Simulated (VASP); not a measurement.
## Mg3Sb2: structure and properties in VASP

How well does PBE reproduce what experiment finds for Mg3Sb2? The cell is relaxed first, and properties follow on it. The steps: full relaxation (PBE), second relaxation, density, ELF and potential (PBE), band structure (PBE), density of states (PBE), vibrations at Γ (PBE), volume scan with PBE and fit for PBE. The start is a cell from a database of measured crystal structures.

Main program and level: VASP 6.6.1; PBE; plane waves and PAW (Mg, Sb).

**What experiment says.**

“Chemical bonding origin of the unexpected isotropic physical properties in thermoelectric Mg3Sb2 and related materials” (2018, pmc:6226478) reports for Mg3Sb2, trigonal CaAl2Si2-type, by synchrotron powder XRD, Rietveld refinement (crushed Bridgman-grown crystals in quartz capillary under Ar, 299 K): lattice constant a 4.56187 ± 3e-05 Å; lattice constant c 7.22944 ± 6e-05 Å.

This is a report of a sequence of runs, with most program output left out.

The database entry behind the starting cell differs from later determinations by our own check (about 0.5 % long), so it need not match the best structure at ambient conditions.

## 1. The structure

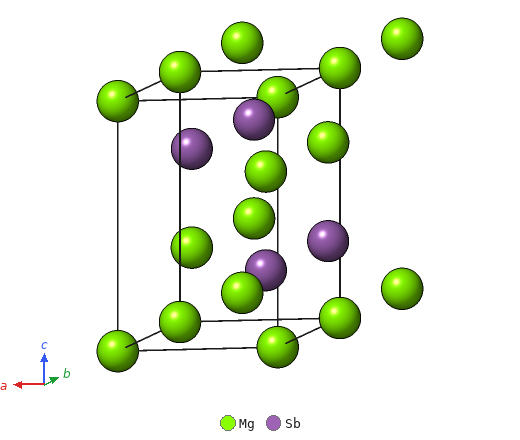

Start, viewed from a free direction; magnesium green, antimony purple. 1×2×1 cells are drawn. Some periodic images of atoms are drawn too.

Structure file:

```cif
data_structure
_symmetry_space_group_name_H-M 'P 1'
_symmetry_Int_Tables_number 1
_cell_length_a 4.5820
_cell_length_b 4.5820
_cell_length_c 7.2440
_cell_angle_alpha 90.000
_cell_angle_beta 90.000
_cell_angle_gamma 120.000
_cell_volume 131.71
loop_
_atom_site_label
_atom_site_type_symbol
_atom_site_fract_x
_atom_site_fract_y
_atom_site_fract_z
_atom_site_occupancy
Mg1 Mg 0.33333 0.66667 0.63000 1
Mg2 Mg 0.66667 0.33333 0.37000 1
Mg3 Mg 0.00000 0.00000 0.00000 1
Sb4 Sb 0.33333 0.66667 0.23500 1
Sb5 Sb 0.66667 0.33333 0.76500 1
```

## 2. Full relaxation (PBE)

Properties are meant for the cell that this level of theory prefers, so cell and atoms are relaxed first (ISIF = 3) until forces and stress are small; EDIFFG sets the threshold. PBE, the usual starting point, adds the gradient of the density.

Input file INCAR:

```
SYSTEM = Mg3Sb2
PREC = Accurate
ENCUT = 400
EDIFF = 1E-06
NELM = 100
ISMEAR = 1
SIGMA = 0.2
LREAL = .FALSE.
ALGO = Normal
GGA = PE
NBANDS = 14
LORBIT = 11
LWAVE = .FALSE.
LCHARG = .FALSE.
KPAR = 4
IBRION = 2
NSW = 60
ISIF = 3
EDIFFG = -0.01
```

Input file POSCAR:

```
Mg3Sb2
1.0
    4.5820000000      0.0000000000      0.0000000000
   -2.2910000000      3.9681284001      0.0000000000
    0.0000000000      0.0000000000      7.2440000000
Mg Sb
3 2
Direct
    0.3333333333      0.6666666667      0.6300000000
    0.6666666667      0.3333333333      0.3700000000
    0.0000000000      0.0000000000      0.0000000000
    0.3333333333      0.6666666667      0.2350000000
    0.6666666667      0.3333333333      0.7650000000
```

Input file KPOINTS:

```
Automatic mesh
0
Gamma
6 6 3
0 0 0
```

Potentials, in the order of the species: Mg and Sb (PBE family, release 64).

Command:

```
> mpirun -np 4 vasp_std
```

It took 25 s on 4 MPI ranks of Intel Xeon Platinum 8488C (Sapphire Rapids), shared host; peak memory 0.83 GiB.

The gap is read on the k-mesh alone, so it is an upper bound where the band edges lie off the mesh. The gap is under twice the smearing width, so the edge states are partly filled and the run can't tell a small gap from a semimetal. Methfessel-Paxton smearing is not meant for a cell with a gap. The run keeps the 12 symmetry operations of its start, so it cannot find a distortion of lower symmetry.

Relaxation path:

```tsv
step	energy less that of the first step (eV)	largest force (eV/Å)	pressure (GPa)	volume (Å³)
1	0.0000	0.4859	0.94	131.71
2	-0.0260	0.2376	-0.24	134.69
3	-0.0269	0.1872	-0.49	135.37
4	-0.0338	0.1208	-0.23	134.29
5	-0.0369	0.0339	0.12	132.92
6	-0.0381	0.0101	0.01	133.12
7	-0.0382	0.0133	-0.04	133.20
8	-0.0383	0.0119	-0.03	133.19
9	-0.0382	0.0109	-0.03	133.19
10	-0.0383	0.0025	0.02	133.06
```

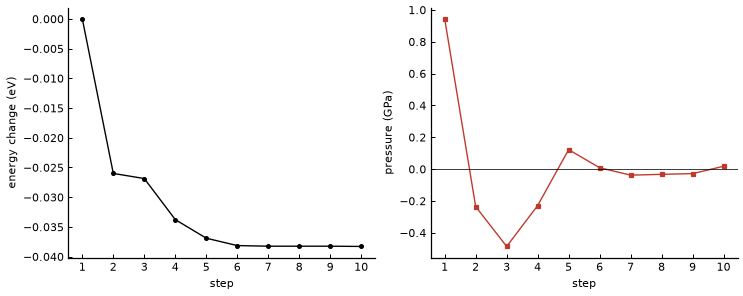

Energy and pressure along the relaxation.

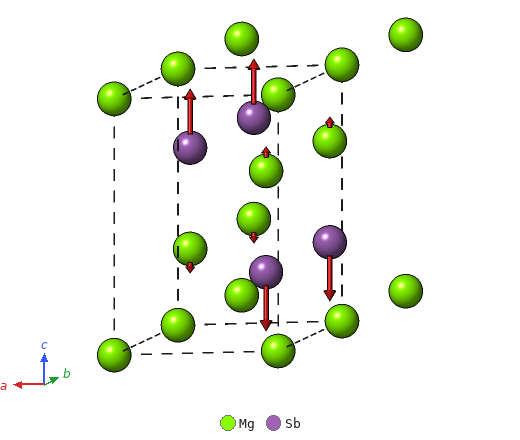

Displacements in the relaxation, exaggerated, measured against the changing cell; the longest in the cell stands for 0.07 Å. 1×2×1 cells are drawn. Some periodic images of atoms are drawn too.

```tsv
conventional cell, symmetrised	before	after	change
a (Å)	4.582	4.596	+0.3 %
b (Å)	4.582	4.596	+0.3 %
c (Å)	7.244	7.275	+0.4 %
volume (Å³/atom)	26.34	26.61	+1.0 %
```

The atoms that moved most (Å, as changes of fractional coordinates times the final cell):

```tsv
atom	dx	dy	dz	length
Sb4	0.000	0.000	-0.069	0.069
Sb5	0.000	0.000	0.069	0.069
Mg1	0.000	0.000	0.016	0.016
Mg2	0.000	0.000	-0.016	0.016
```

The relaxed structure:

```
Mg Sb
1.0
     4.59568    0.00000    0.00000
    -2.29784    3.97998    0.00000
     0.00000    0.00000    7.27455
Mg Sb
3 2
Direct
  0.33333 0.66667 0.63225
  0.66667 0.33333 0.36775
  0.00000 0.00000 0.00000
  0.33333 0.66667 0.22556
  0.66667 0.33333 0.77444
```

A gap read on the k-mesh alone can miss the band edges.

Numbers from this step:

* electrons: 16
* bands: 14
* irreducible k points: 17
* symmetry operations: 12
* free energy (TOTEN): -14.62 eV
* energy at zero smearing: -14.62 eV
* Fermi energy: 4.413 eV
* pressure: 0.01749 GPa
* metallic: no
* valence top at k: 0, 0, 0
* conduction bottom at k: 0.5, 0, 0.3333
* least direct gap at k: 0, 0, 0
* SCF cycles over all ionic steps: 55
* gap on the k-mesh: 0.1992 eV
* least direct gap on the k-mesh: 1.008 eV

It ends with a largest force of 0.003 eV/Å and a pressure of 0.02 GPa. The volume lies +1.0 % from that of the database's start.

## 3. Second relaxation

A relaxation keeps the plane waves of the cell it began with, so it is repeated from the new cell, on a basis made for it.

INCAR is that of step 2.

Input file POSCAR:

```
Mg3Sb2
1.0
    4.5956813951      0.0000000000      0.0000000000
   -2.2978406976      3.9799768358      0.0000000000
    0.0000000000      0.0000000000      7.2745465462
Mg Sb
3 2
Direct
    0.3333333333      0.6666666667      0.6322484047
    0.6666666667      0.3333333333      0.3677515953
    0.0000000000      0.0000000000      0.0000000000
    0.3333333333      0.6666666667      0.2255590137
    0.6666666667      0.3333333333      0.7744409863
```

KPOINTS is that of step 2.

Command:

```
> mpirun -np 4 vasp_std
```

The job ended after 5.2 s (4 MPI ranks; peak memory 0.77 GiB).

Little changed from the start: no atom moved by 0.005 Å and no cell edge by 0.1 %.

This step gave:

```
pressure                        : 0.01532 GPa
SCF cycles over all ionic steps : 12
gap on the k-mesh               : 0.1987 eV
least direct gap on the k-mesh  : 1.007 eV
```

It ends with a largest force of 0.003 eV/Å and a pressure of 0.02 GPa. The volume moved by under 0.01 %: the run met its threshold at the first step.

## 4. Density, ELF and potential (PBE)

The relaxed cell gets a fresh self-consistent run, on a basis set for its own volume, to fix the density and to check the remaining stress.

Edit INCAR of step 3 so:

```diff
@@ -13,7 +13,5 @@
 LWAVE = .FALSE.
-LCHARG = .FALSE.
-KPAR = 4
-IBRION = 2
-NSW = 60
-ISIF = 3
-EDIFFG = -0.01
+LCHARG = .TRUE.
+ISIF = 2
+LELF = .TRUE.
+LVHAR = .TRUE.
```

POSCAR is that of step 3.

KPOINTS is that of step 3.

Command:

```
> mpirun -np 4 vasp_std
```

Run time: 4.8 s. Hardware: 4 MPI ranks; peak memory 0.52 GiB.

This step gave:

| Item | Value |
| --- | --- |
| electronic steps | 12 |
| bands | 16 |
| pressure | 0.01741 GPa |
| gap on the k-mesh | 0.1988 eV |

Valence electrons inside each PAW sphere by angular momentum. Sphere charges, by row:

```tsv
atom	s (e)	p (e)	d (e)	tot (e)
Mg1	0.182	0.13	0.022	0.334
Mg2	0.182	0.13	0.022	0.334
Mg3	0.15	0.097	0.018	0.265
Sb4	1.119	1.407	0.011	2.538
Sb5	1.119	1.407	0.011	2.538
```

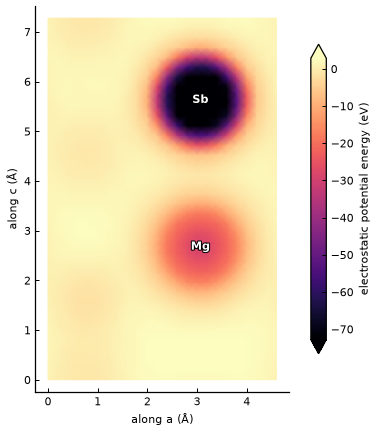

Electrostatic potential energy in the ac plane at fractional y = 0.333, with atoms of Mg and Sb within 0.2 Å of it. With pseudopotentials it is smooth inside the atoms' cores, unlike the true potential.

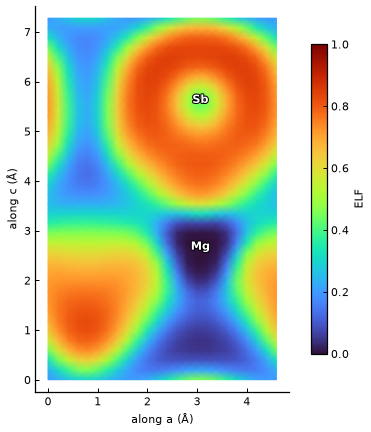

ELF in the ac plane at fractional y = 0.333, with atoms of Mg and Sb within 0.2 Å of it. It is the smooth field of the valence electrons, not physical close to the nuclei.

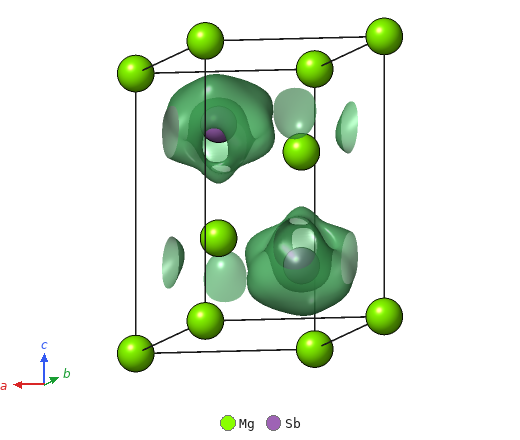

Surface of ELF = 0.79.

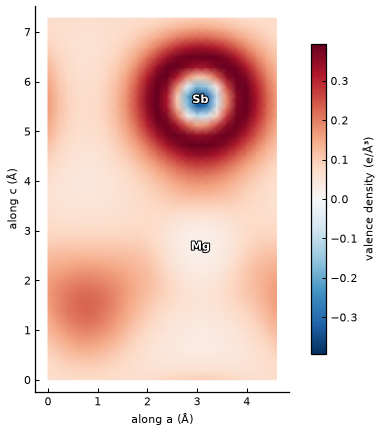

Valence density in the ac plane at fractional y = 0.333, with atoms of Mg and Sb within 0.2 Å of it. It is the smooth field of the valence electrons, not physical close to the nuclei.

In this run the pressure is 0.02 GPa, small enough to go on.

## 5. Band structure (PBE)

Levels along the symmetry lines show where the bands peak and cross; KPOINTS_OPT computes them in the converged potential.

Input file INCAR:

```
SYSTEM = Mg3Sb2
PREC = Accurate
ENCUT = 400
EDIFF = 1E-06
NELM = 100
ISMEAR = 1
SIGMA = 0.2
LREAL = .FALSE.
ALGO = Normal
GGA = PE
NBANDS = 23
LORBIT = 11
LWAVE = .FALSE.
LCHARG = .FALSE.
KPAR = 4
```

POSCAR is that of step 4.

KPOINTS is that of step 4.

Input file KPOINTS_OPT:

```
Line mode
16
Line-mode
Reciprocal
  0.00000000   0.00000000   0.00000000 GAMMA
  0.50000000   0.00000000   0.00000000 M

  0.50000000   0.00000000   0.00000000 M
  0.33333333   0.33333333   0.00000000 K

  0.33333333   0.33333333   0.00000000 K
  0.00000000   0.00000000   0.00000000 GAMMA

  0.00000000   0.00000000   0.00000000 GAMMA
  0.00000000   0.00000000   0.50000000 A

  0.00000000   0.00000000   0.50000000 A
  0.50000000   0.00000000   0.50000000 L

  0.50000000   0.00000000   0.50000000 L
  0.33333333   0.33333333   0.50000000 H

  0.33333333   0.33333333   0.50000000 H
  0.00000000   0.00000000   0.50000000 A

  0.50000000   0.00000000   0.50000000 L
  0.50000000   0.00000000   0.00000000 M

  0.33333333   0.33333333   0.00000000 K
  0.33333333   0.33333333   0.50000000 H
```

Command:

```
> mpirun -np 4 vasp_std
```

The job ended after 29 s (4 MPI ranks; peak memory 0.91 GiB; 1.9 min of CPU time).

Spin-orbit coupling is off here; with elements this heavy it splits and shifts levels by tenths of an eV or more.

This step gave:

```
bands                             : 23
pressure                          : 0.02093 GPa
least gap on mesh and path        : 0.1989 eV
least direct gap on mesh and path : 1.007 eV
```

The electronic bands at the labelled points (eV, zero at the valence-band top; v1 is the highest filled band, c1 the lowest empty one):

```tsv
point	v4	v3	v2	v1	c1	c2	c3	c4
Γ	-1.08	-0.39	-0.39	0.00	1.01	1.18	3.03	3.03
M	-3.21	-2.27	-2.19	-0.88	0.36	1.92	2.14	2.78
K	-3.57	-2.54	-2.54	-2.48	0.25	4.12	4.15	4.15
Γ	-1.08	-0.39	-0.39	0.00	1.01	1.18	3.03	3.03
A	-0.77	-0.77	-0.72	-0.72	1.74	1.79	2.68	2.68
L	-1.83	-1.67	-1.61	-1.51	0.42	1.31	1.70	2.19
H	-3.96	-3.27	-0.98	-0.98	1.74	1.74	2.49	2.52
A	-0.77	-0.77	-0.72	-0.72	1.74	1.79	2.68	2.68
jump to L	-1.83	-1.67	-1.61	-1.51	0.42	1.31	1.70	2.19
M	-3.21	-2.27	-2.19	-0.88	0.36	1.92	2.14	2.78
jump to K	-3.57	-2.54	-2.54	-2.48	0.25	4.12	4.15	4.15
H	-3.96	-3.27	-0.98	-0.98	1.74	1.74	2.49	2.52
```

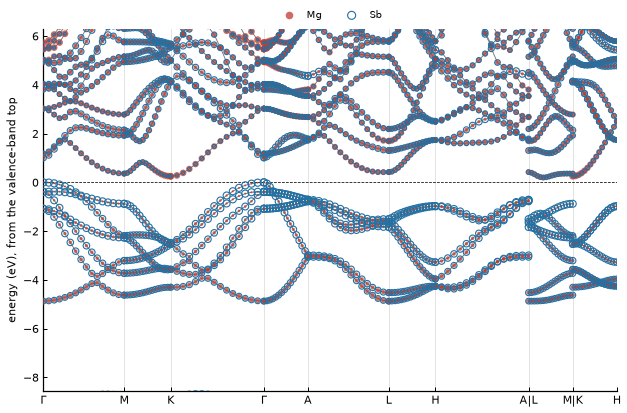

Electronic bands along the path; dots are coloured as in the legend, and their area grows with the weight.

The path finds the gap of the mesh within 0.02 eV, so the mesh comes close to both band edges.

## 6. Density of states (PBE)

Here the states are counted by energy and projected on the atoms. The mesh is finer than in the run before.

Edit INCAR of step 5 so:

```diff
@@ -5,3 +5,3 @@
 NELM = 100
-ISMEAR = 1
+ISMEAR = -5
 SIGMA = 0.2
@@ -15 +15,2 @@
 KPAR = 4
+NEDOS = 2001
```

POSCAR is that of step 5.

Input file KPOINTS:

```
Automatic mesh
0
Gamma
8 8 5
0 0 0
```

Command:

```
> mpirun -np 4 vasp_std
```

Run time: 12 s. Hardware: 4 MPI ranks; peak memory 0.92 GiB; 45 s of CPU time.

This step gave:

```yaml
electronic_steps: 13
irreducible_k_points: 40
free_energy_toten: -14.64 eV
fermi_energy: 4.359 eV
pressure: 0.01668 GPa
conduction_bottom_at_k: 0, 0.375, 0.4
gap_on_the_k_mesh: 0.1890 eV
least_direct_gap_on_the_k_mesh: 1.009 eV
```

The density of states has structure finer than the step of the table below, so its rows give means over 1 eV, whole bins alone (the curve runs from -12.0 to 4.26 eV). Peaks (eV: height): total -8.8: 7.60, -1.1: 5.28, 2.7: 4.47, 3.2: 4.83; Sb p -4.3: 0.729, -1.1: 1.64, 3.2: 0.354; Mg s -4.3: 0.330, 0.9: 0.266, 2.2: 0.243, 2.7: 0.255; Mg p -1.1: 0.169, 2.7: 0.23, 3.1: 0.341, 3.9: 0.236; Sb s -8.8: 4.23.

States under -12.0 eV and over 4.3 eV are left out. Table of density of states by energy, zero at the valence-band top; means over each step; values in states/eV/cell:

```tsv
energy (eV)	total	Sb p	Mg s	Mg p	Sb s
-11	0	0	0	0	0
-10	0.704	0.00153	0.0205	0.00286	0.317
-9	3.29	0.00714	0.0340	0.0285	1.72
-8	0	0	0	0	0
-7	0	0	0	0	0
-6	0	0	0	0	0
-5	0.459	0.0747	0.0413	0.00410	0.00525
-4	2.99	0.515	0.219	0.0471	0.0798
-3	2.22	0.449	0.105	0.0613	0.0558
-2	3.19	0.795	0.0660	0.117	0.0357
-1	2.96	0.907	0.0265	0.0920	0.0218
0	0.252	0.0606	0.0170	0.00524	0.00402
1	1.58	0.0929	0.212	0.0547	0.0455
2	2.71	0.150	0.185	0.121	0.129
3	3.61	0.260	0.166	0.223	0.0845
```

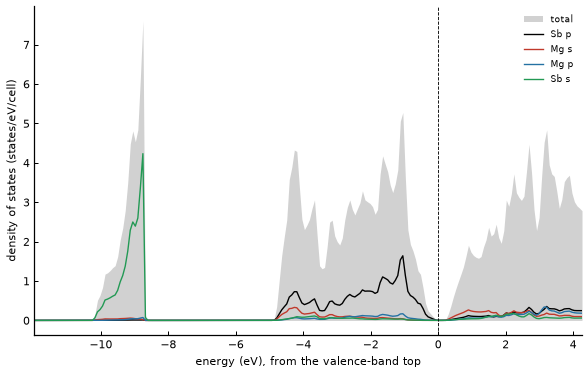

Density of states, plotted against energy.

The gap on this mesh is 0.19 eV. In the top eV of the valence band the largest shares in the PAW spheres are Sb p 33 %. The rest lies in smaller channels or between the spheres.

## 7. Vibrations at Γ (PBE)

Zone-centre modes test whether the atoms sit at a minimum within this cell. IBRION = 8 takes the force constants from linear response, which needs tightly converged orbitals.

Input file INCAR:

```
SYSTEM = Mg3Sb2
PREC = Accurate
ENCUT = 400
EDIFF = 1E-08
NELM = 100
ISMEAR = 1
SIGMA = 0.2
LREAL = .FALSE.
ALGO = Normal
GGA = PE
NBANDS = 14
LORBIT = 11
LWAVE = .FALSE.
LCHARG = .FALSE.
KPAR = 4
IBRION = 8
ISIF = 2
```

POSCAR is that of step 6.

Input file KPOINTS:

```
Automatic mesh
0
Gamma
8 8 4
0 0 0
```

Command:

```
> mpirun -np 4 vasp_std
```

Run time: 2.9 min. Hardware: 4 MPI ranks; peak memory 2 GiB; 11 min of CPU time.

Energies printed during the response cycles are not total energies of the cell.

Numbers from this step:

| Property | Result |
| --- | --- |
| bands | 14 |
| irreducible k points | 35 |
| pressure of the cell | 0.01894 GPa |
| largest force of the cell | 0.006989 eV/Å |
| Fermi energy | 4.443 eV |
| conduction bottom at k | 0, 0.375, 0.25 |
| gap on the k-mesh | 0.2229 eV |
| least direct gap on the k-mesh | 1.010 eV |

Transverse limit, no LO-TO splitting. Modes at Γ, with each element's share of the kinetic energy:

```tsv
mode	frequency (cm⁻¹)	symmetry	Mg %	Sb %
1	-0.1	acoustic	23	77
2	-0.1	acoustic	23	77
3	0.0	acoustic	23	77
4	72.8	Eg	8	92
5	72.8	Eg	8	92
6	113.7	A1g	2	98
7	119.3	Eu	93	7
8	119.3	Eu	93	7
9	138.3	A2u	80	20
10	210.0	A1g	98	2
11	214.6	Eu	84	16
12	214.6	Eu	84	16
13	233.1	Eg	92	8
14	233.1	Eg	92	8
15	240.6	A2u	97	3
```

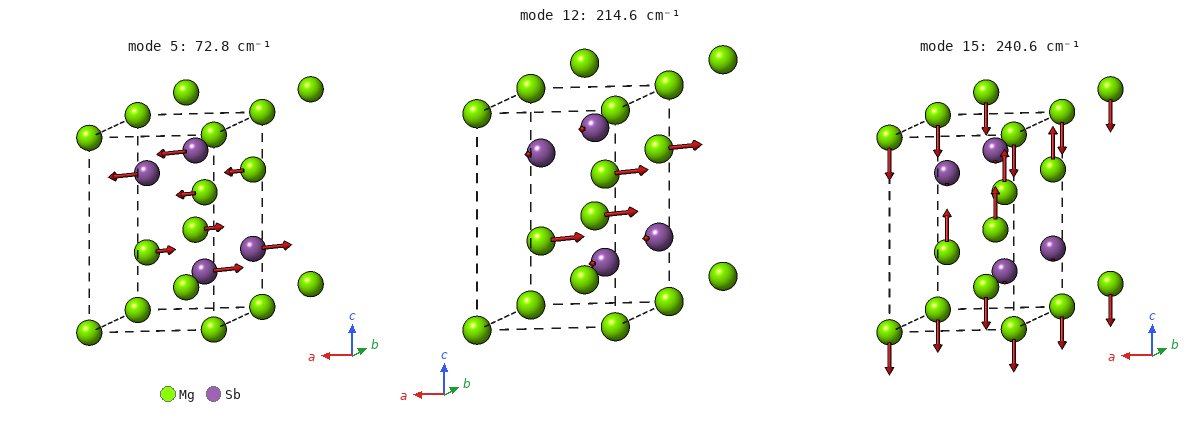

Displacement patterns of modes 5, 12 and 15 at Γ; arrows are exaggerated. 1×2×1 cells are drawn. Some periodic images of atoms are drawn too.

The three acoustic modes lie within 0.1 cm⁻¹ of zero, and all others are real. By the characters of their eigenvectors the optical modes sort into (cm⁻¹) Raman active: Eg 73, A1g 114, A1g 210, Eg 233; infrared active: Eu 119, A2u 138, Eu 215, A2u 241. With a centre of inversion no mode is active in both.

## 8. Volume scan with PBE, volume scale 0.94

An equation of state needs energies on both sides of the minimum, all on one mesh and cutoff.

Edit INCAR of step 7 so:

```diff
@@ -3,3 +3,3 @@
 ENCUT = 400
-EDIFF = 1E-08
+EDIFF = 1E-06
 NELM = 100
@@ -15,3 +15,2 @@
 KPAR = 4
-IBRION = 8
 ISIF = 2
```

Edit POSCAR of step 7 so:

```diff
@@ -2,5 +2,5 @@
 1.0
-    4.5956813951      0.0000000000      0.0000000000
-   -2.2978406976      3.9799768358      0.0000000000
-    0.0000000000      0.0000000000      7.2745465462
+    4.5018656547      0.0000000000      0.0000000000
+   -2.2509328274      3.8987300214      0.0000000000
+    0.0000000000      0.0000000000      7.1260447439
 Mg Sb
```

Input file KPOINTS:

```
Automatic mesh
0
Gamma
6 6 3
0 0 0
```

Command:

```
> mpirun -np 4 vasp_std
```

The job ended after 7.2 s (4 MPI ranks; peak memory 0.76 GiB; 26 s of CPU time).

The scan keeps the cell's shape and the fractional positions fixed.

Numbers from this step:

| Property | Result |
| --- | --- |
| electronic steps | 12 |
| irreducible k points | 17 |
| free energy (TOTEN) | -14.54 eV |
| energy at zero smearing | -14.54 eV |
| Fermi energy | 4.983 eV |
| pressure | 3.133 GPa |
| conduction bottom at k | 0.3333, 0.3333, 0 |
| gap on the k-mesh | 0.1731 eV |
| least direct gap on the k-mesh | 1.295 eV |

Force by atom:

```tsv
atom	x (eV/Å)	y (eV/Å)	z (eV/Å)	size
Mg1	0.000	0.000	-0.021	0.021
Mg2	0.000	0.000	0.021	0.021
Mg3	0.000	0.000	0.000	0.000
Sb4	0.000	0.000	-0.145	0.145
Sb5	0.000	0.000	0.145	0.145
```

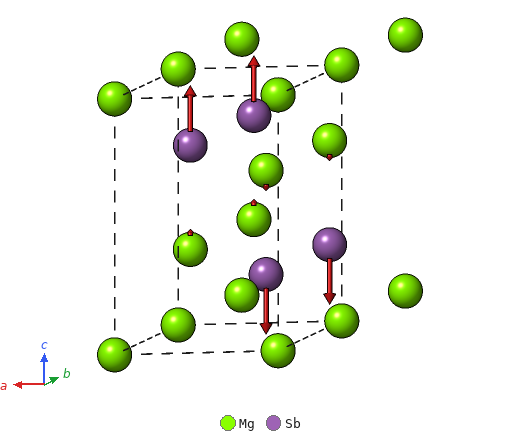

Force as arrows, the longest 0.145 eV/Å. 1×2×1 cells are drawn. Some periodic images of atoms are drawn too.

The pressure here is 3.13 GPa.

## 9. Volume scan with PBE, volume scale 0.96

INCAR is that of step 8.

Edit POSCAR of step 8 so:

```diff
@@ -2,5 +2,5 @@
 1.0
-    4.5018656547      0.0000000000      0.0000000000
-   -2.2509328274      3.8987300214      0.0000000000
-    0.0000000000      0.0000000000      7.1260447439
+    4.5335699785      0.0000000000      0.0000000000
+   -2.2667849893      3.9261867712      0.0000000000
+    0.0000000000      0.0000000000      7.1762298110
 Mg Sb
```

KPOINTS is that of step 8.

Command:

```
> mpirun -np 4 vasp_std
```

Wall time 7.8 s (4 MPI ranks); peak memory 0.76 GiB.

Numbers from this step:

| Item | Value |
| --- | --- |
| free energy (TOTEN) | -14.58 eV |
| energy at zero smearing | -14.58 eV |
| Fermi energy | 4.791 eV |
| pressure | 1.986 GPa |
| gap on the k-mesh | 0.1998 eV |
| least direct gap on the k-mesh | 1.223 eV |

Force by atom:

```tsv
atom	x (eV/Å)	y (eV/Å)	z (eV/Å)	size
Mg1	0.0000	0.0000	-0.0143	0.0143
Mg2	0.0000	0.0000	0.0143	0.0143
Mg3	0.0000	0.0000	0.0000	0.0000
Sb4	0.0000	0.0000	-0.0919	0.0919
Sb5	0.0000	0.0000	0.0919	0.0919
```

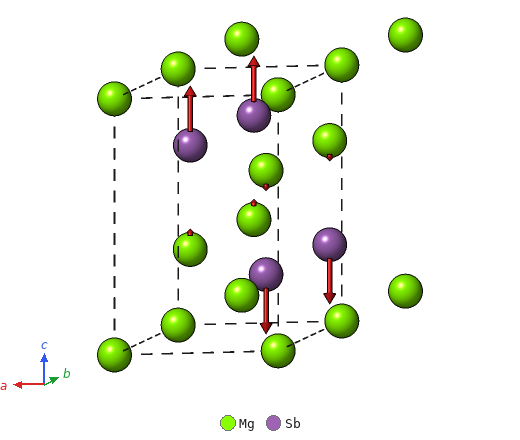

Force as arrows, the longest 0.0919 eV/Å. 1×2×1 cells are drawn. Some periodic images of atoms are drawn too.

The pressure falls from 3.13 to 1.99 GPa.

(Continued in part 2 of 2.)

[Lines on the potential files, build, host, timing and source positions are cut from VASP's logs without a mark.]

[Logs are printed without paths, hosts, clocks, repeated set-up lines and the standing remarks that a program may print on its own settings, such as how far it seeks lower states.]

[Hosts, paths, dates, database ids (printed as entryN), source tags and the programs' standing remarks are cut or masked in the printed files.]

[A measured line is paired with the nearest computed mode of its activity, which favours agreement.]

[In band tables of VASP the shares of atoms and orbitals are scaled to a sum of 1 inside the atoms' spheres.]
